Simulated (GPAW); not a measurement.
# Si with and without local fields

Si in the cubic space group Fd3̄m, with a = 5.427 Å. The run used LDA in GPAW, with local fields in the random-phase approximation (RPA), on a mesh of 16 × 16 × 16 k-points, with Lorentzian lines of 0.20 eV full width, widened afterwards by a Gaussian of 0.30 eV to dampen the ripples of the k-mesh.

An outer field makes the electrons answer unevenly within the cell, and that unevenness acts back on them. Leaving it out gives the dashed curve.

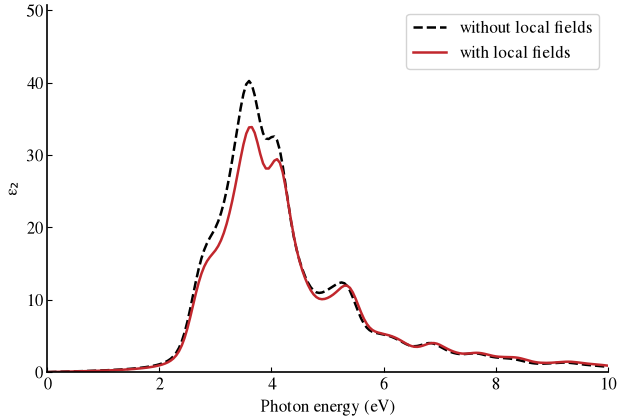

Local fields take the electrons' dielectric constant ε∞ from 13.95 to 12.64, a change of −9.4 %. Over the range shown they shrink the area under ε₂ by 9 %. The tallest peak of ε₂ stays near 3.6 eV while its height goes from 40.2 to 33.9.

Small bumps, above all near the onset, can be left over from the k-mesh. The attraction between electron and hole is left out; it would move strength to lower energies. The smallest gap of all, 0.47 eV on the mesh, is indirect; the weak absorption that sets in there needs phonons and is missing here. LDA as a rule gives too small gaps, so direct absorption probably starts at a higher energy in the real crystal.

The crystal structure behind this run, an ordinary form of Si, was measured under non-ambient conditions.

Unless a measurement is named, the values are calculated.

Measured cost of this study's runs, whether or not they are used above (GPAW, LDA, Si, 2 atoms, cutoff 450 eV), all on 1 thread of Arm Neoverse V2, shared host:

| run | k-mesh | local-field cutoff | wall time |
| --- | --- | --- | --- |
| SCF | 7×7×7 | – | 2.4 s |
| states at fixed density | 16×16×16 | – | 44 s |
| dielectric function | 16×16×16 | 60 eV | 6.3 s |

Each time is that of one step. Some steps read the files of earlier runs, which need not all be listed here.
